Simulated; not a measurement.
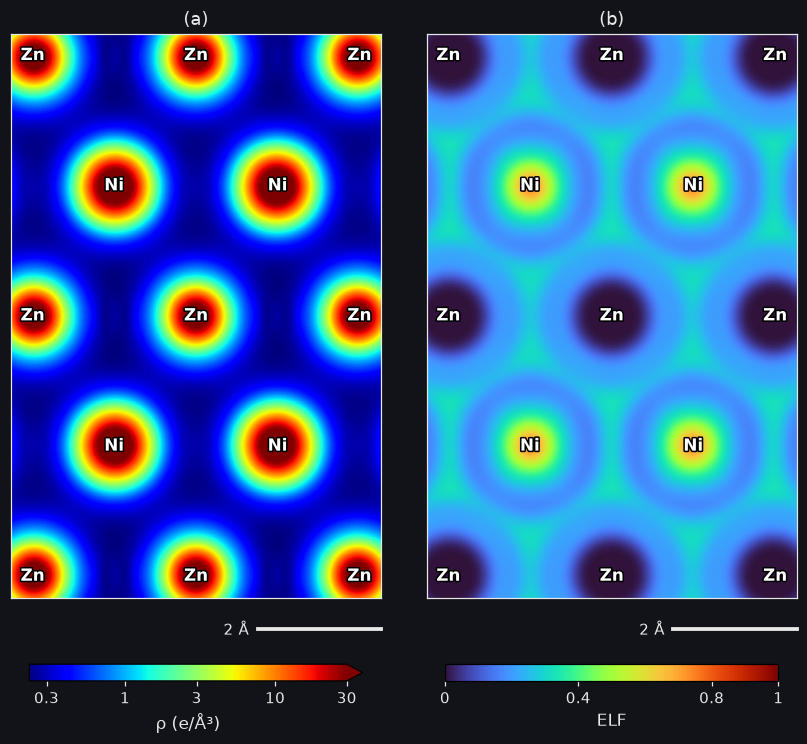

Figure 1: ZnNi. (a) valence pseudo-density; (b) electron localisation function on the (101) plane of the conventional cell.

Space group P4/mmm; a structure from a database of computed crystals, not necessarily the ambient phase; computed pressure about 7 GPa in this cell; computed without spin polarisation.

Method: DFT PBE, scalar-relativistic, plane waves, PAW.

### What does the map show?

- The plane passes through Zn and Ni nuclei.
- Zn–Ni (2.50 Å): ρ is about 0.3 e/Å³ halfway; the ELF is about 0.25 at the midpoint (no shared electron pair shows on this line).
- Zn–Zn (2.65 Å): ρ is about 0.27 e/Å³ halfway; the ELF is about 0.25 at the midpoint: no localised pair shows between them.
- Ni–Ni (2.65 Å): ρ is about 0.28 e/Å³ halfway; the ELF is about 0.30 at the midpoint: no localised pair shows between them.
- Between the atoms the lowest density in this plane is 0.23 e/Å³.
- The features right at Ni lie inside the PAW spheres, where the map follows smoothed inner orbitals and isn't to be read closely.

### Metal or insulator at this level of theory?

It is metallic or semimetallic at this level of theory: no gap opens.

The PBE single point behind this (2 atoms in its input) took 13 s of wall time on 2 threads of Intel Xeon Platinum 8488C (Sapphire Rapids), with a peak memory of 0.76 GiB. Launch command: `dft run input.yaml --threads 2 --pin off --max-ram 4096MiB --backend cpu --events-out ev --progress --plain --runs-dir out`. The host was shared, and the program was a development build.
